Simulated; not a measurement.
## AgCl (Chlorargyrite): electronic free energy of the static lattice less the lowest against volume, fitted and tested on a withheld row

The database entry behind the starting cell differs from later determinations by our own check (an axis about 1.4 % short against later determinations), so it need not match the best structure at ambient conditions.

System: AgCl (Chlorargyrite), 1 Ag and 1 Cl in the cell, space group Fm-3m. From the study “AgCl (Chlorargyrite, Fm-3m): a volume series of phonon spectra”.

Method: DFT PBE, scalar-relativistic, plane waves, PAW. Settings shared by all rows: cutoff 420 eV, 8×8×8 k-mesh, fixed occupations. Imaginary modes appear at V/V0 = 1.015, 1.03 and 1.05, so too few stable volumes remain for a free-energy fit.

Each row is one run; the cell is scaled evenly and the fractional positions agree within 0.0002.

The table, with one value held back (times on 2 threads of Arm Neoverse V1, shared host):

```
volume (Å³/atom)  electronic free energy of the static lattice less the lowest (meV/atom)    time
          21.426                                                                    2.131  0.78 s
          21.758                                                                    0.035  0.98 s
           22.42                                                                    0.000  0.98 s
          22.752                                                                        ?   0.8 s
          23.194                                                                    5.897  0.79 s
```

**Question.** Choose a law, fit it, and give the withheld electronic free energy of the static lattice less the lowest (volume = 22.752 Å³/atom).

**Law.** Energy against volume follows the Birch–Murnaghan form, which is a polynomial in the Eulerian strain: second order (which fixes B′ at 4), a parabola in t = (V/22.42)^(−2/3) − 1. In symbols, E = c0 + c1 t + c2 t², with electronic free energy of the static lattice less the lowest in meV/atom.

**Fit.** Least squares on 4 rows gives c0 = -0.013117, c1 = -123.582 and c2 = 6290.89.

```
volume (Å³/atom)          t  computed      fit  computed − fit
          21.426   0.030694     2.131   2.1204          0.0106
          21.758   0.020182     0.035   0.0551         -0.0201
           22.42          0     0.000  -0.0131          0.0131
          23.194  -0.022373     5.897   5.9006         -0.0036
```

The slope vanishes at t = 0.009822, so the minimum lies at V = 22.42 × (1 + t)^(−3/2) = 22.09 Å³/atom. There B = V d²E/dV² = (4/9)(1 + t)² (d²E/dt²) / V = 41.4 GPa.

**Prediction.** At volume = 22.752 Å³/atom, t = -0.0097519, so the law predicts 1.7903 meV/atom. The computed value is 1.810 meV/atom, 0.0197 above the prediction. The row lies between fitted rows, so this is an interpolation.

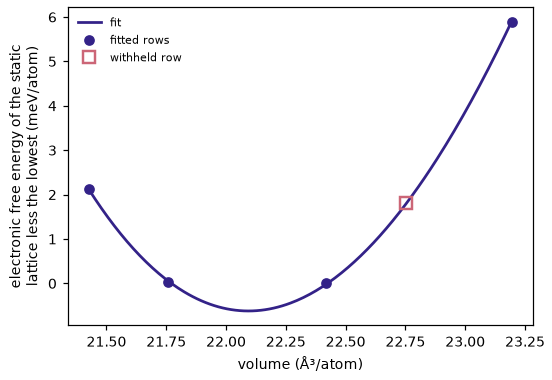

The rows, the fitted law and the withheld row.

[Logs are printed without paths, hosts, clocks, repeated set-up lines and the standing remarks that a program may print on its own settings, such as how far it seeks lower states.]

[Hosts, paths, dates, database ids (printed as entryN), source tags and the programs' standing remarks are cut or masked in the printed files.]

[A step with changed settings may run another functional than the one named; its input shows which.]
